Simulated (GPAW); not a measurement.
# X-ray absorption near the Ti L₃ edge of Ti₃InC with and without a core hole

Ti₃InC in the cubic space group Pm3̄m; a = 4.236 Å. Nearest to the absorbing atom are two C at 2.12 Å. GPAW gave the spectrum, with LDA and dipole transitions into the empty bands. Each line is drawn as a Gaussian of 0.9 eV full width that widens to 3.5 eV at 25 eV.

Both curves are for the same site and scaled to the same mean over the first 20 eV, so a change of the whole doesn't show. Each counts energy from its own Fermi level.

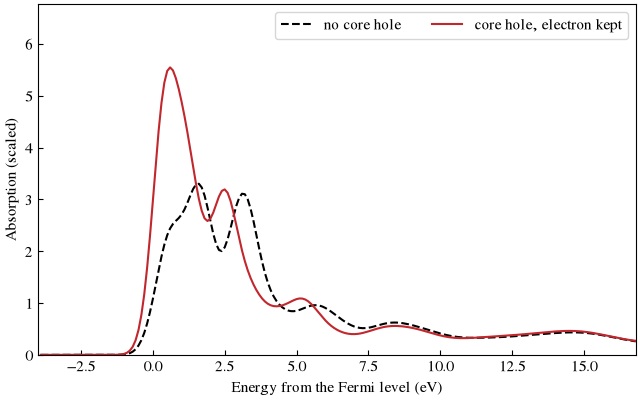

With the hole, the first 6 eV of the scaled curve hold 23 % more weight than without it. Point by point the curves differ by up to 57 % of the greatest height. One expects this: the hole pulls the empty states of its own atom down. Only the L₃ part is shown: the L₂ edge isn't added. The coupling between the 2p hole and the 3d electrons, which reshapes the L edges of such metals, is left out. The holes repeat every 6.0 Å, close enough that they may still act on each other. The structure is taken as given: this run doesn't tell whether it is the form that the compound takes at room conditions.

Values given without a source come from calculations.

Measured cost of the runs behind these results (GPAW, LDA, Ti3InC, cutoff 430 eV), all on 4 MPI ranks of Intel Xeon Platinum 8488C (Sapphire Rapids), shared host:

| run | atoms | k-mesh | spectrum's k-mesh | empty bands | core hole | wall time |
| --- | --- | --- | --- | --- | --- | --- |
| SCF | 5 | 6×6×6 | – | – | – | 13 s |
| core-level spectrum | 5 | 8×8×8 | 7×7×7 | 63 | – | 36 s |
| core-level spectrum | 10 | 6×6×6 | 7×7×7 | 123 | XCH | 3.3 min |
